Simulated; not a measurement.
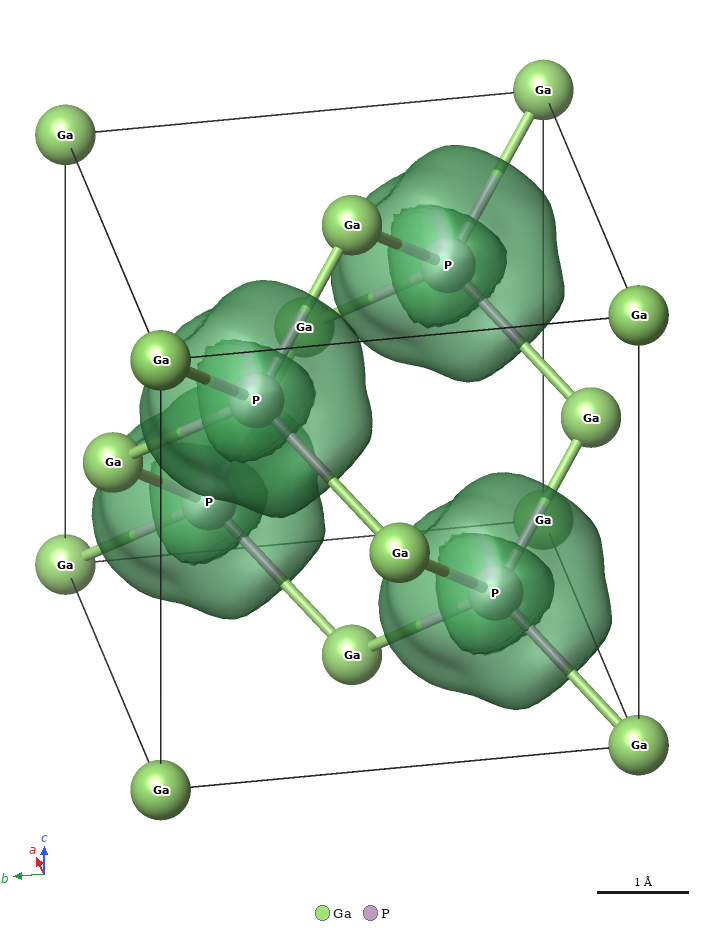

Figure. GaP. Isosurface of the electron localisation function at 0.65 (green), seen at an oblique angle. Only the valence region is drawn (cores and ρ < 0.01 e/Å³ removed). Sticks mark near contacts.

Space group F-43m.

The calculation used DFT LDA, scalar-relativistic, plane waves, PAW.

In a PAW calculation such maps are meaningful between the atoms, not at the nuclei.

### Describe the localisation domains.

The ELF exceeds this value in four regions on P in which the atom's valence shell and bonds are merged, counted in one cell of 8 atoms. Regions shared between cells count once. Along the contacts the grid gives the following. Ga–P (2.33 Å): the ELF peaks at about 0.90 in the valence shell of P, 0.9 Å from its nucleus, and is about 0.75 at the midpoint.

The LDA cell relaxation behind this (2 atoms in its input) took 8.8 s of wall time on one thread of AMD EPYC 7R43 (Zen 3), with a peak memory of 0.35 GiB. The host was shared with other jobs. The program was a development build.
